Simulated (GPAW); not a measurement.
# RbCl (Fm-3m): ε∞ against the local-field cutoff

The size of the dielectric matrix of RbCl (Fm-3m) is raised step by step, on the same bands.

It takes space group Fm-3m (No. 225, cubic). The conventional cell has a = 6.548 Å, b = 6.548 Å, c = 6.548 Å, α = 90.00°, β = 90.00°, γ = 90.00°. Rb on site a has 6 Cl at 3.27 Å as nearest neighbours. Cl on site b is surrounded by 6 Rb at 3.27 Å.

Method: GPAW 26.7.0, PBE, RPA, k-mesh 9×9×9, Lorentzian half width 0.15 eV.

Launch of the response step: `OMP_NUM_THREADS=1 python df.py`. The series took 3.7 min in all, its band step included, on 1 thread of Arm Neoverse V2, on a shared host.

```
cutoff (eV)  time of the step (s)      ε∞
         20                    11  2.2539
         40                    12  2.2008
         60                    12  2.1981
        100                    19  2.1945
        150                    37       ?
```

The number of plane waves grows as cutoff^(3/2); a common extrapolation takes the result as linear in its inverse.

Working, on the rows shown:

| x = cutoff^(−3/2) (eV^−3/2) | y = ε∞ |
| --- | --- |
| 0.0111803 | 2.2539 |
| 0.00395285 | 2.2008 |
| 0.00215166 | 2.1981 |
| 0.001 | 2.1945 |

Means: x̄ = 0.0045712, ȳ = 2.2118. Σ(x − x̄)(y − ȳ) = 0.00038, Σ(x − x̄)² = 6.267e-05. Slope = 0.00038 / 6.267e-05 = 6.063; intercept = ȳ − slope · x̄ = 2.1841. The line misses the rows shown by at most 0.0073.

Question: Fill in the last column of the withheld row.

Answer: At x = 0.00054433 the line gives y = 2.1874. The run gave 2.1931, so the extrapolation is off by 0.0057, 9 % of the range in the table. The law describes these rows poorly: it misses even the rows shown by over a tenth of the range.

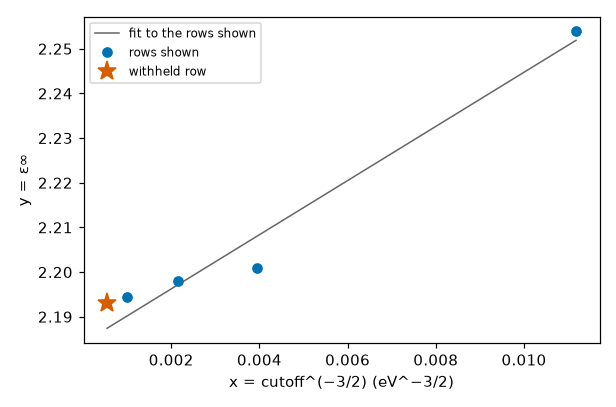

Refitted with all rows, the slope is 5.821 and the intercept 2.1862. The line reaches 2.186 at infinite cutoff, 0.3 % from the last run, while the last two runs differ by 0.06 %. ε∞ moves in steps as shells of reciprocal vectors enter, so the limit is good only to about the larger of these. The cell comes from an older database entry, whose edges can be off by a per cent or so. Excitons are left out; PBE gaps are as a rule too small. The values come from a sum over the points of one k-mesh and carry its error, which grows as the direct gap shrinks. Spin-orbit coupling is left out.

[Logs are printed without paths, hosts, clocks, repeated set-up lines and the standing remarks that a program may print on its own settings, such as how far it seeks lower states.]
